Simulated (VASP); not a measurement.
# LuFe₂Si₂ seen along its three axes

LuFe₂Si₂, tetragonal, space group I4/mmm (No. 139), a = 3.812 Å and c = 9.790 Å. This is the relaxed structure, by r²SCAN with rVV10 dispersion in VASP.

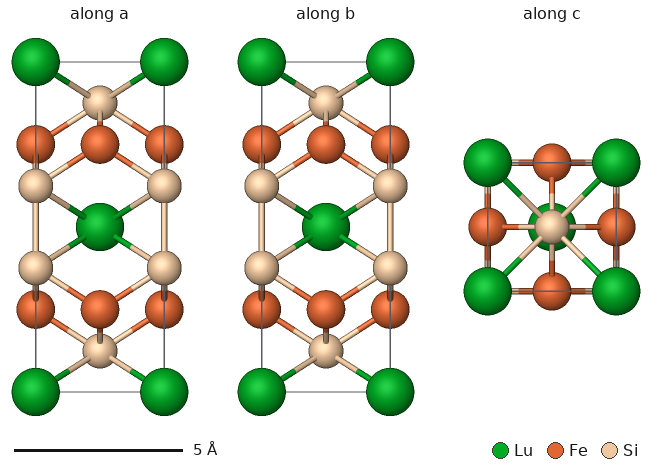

Down c the outline of the cell is a square, 3.81 Å on a side. The other two views show the cell's height c = 9.79 Å.

Atoms that lie behind one another merge in such a view: the 27 balls drawn show at 17 places down a, 17 places down b and 9 places down c.

The structure is taken as given: this run doesn't tell whether it is the form that the compound takes at room conditions.

The run (VASP, cell relaxation, r2SCAN+rVV10, spin-polarised, LuFe2Si2, 10 atoms, k-mesh 6×6×6, cutoff 520 eV) took 32 min on 8 MPI ranks of Intel Xeon 6975P-C (Granite Rapids), shared host.
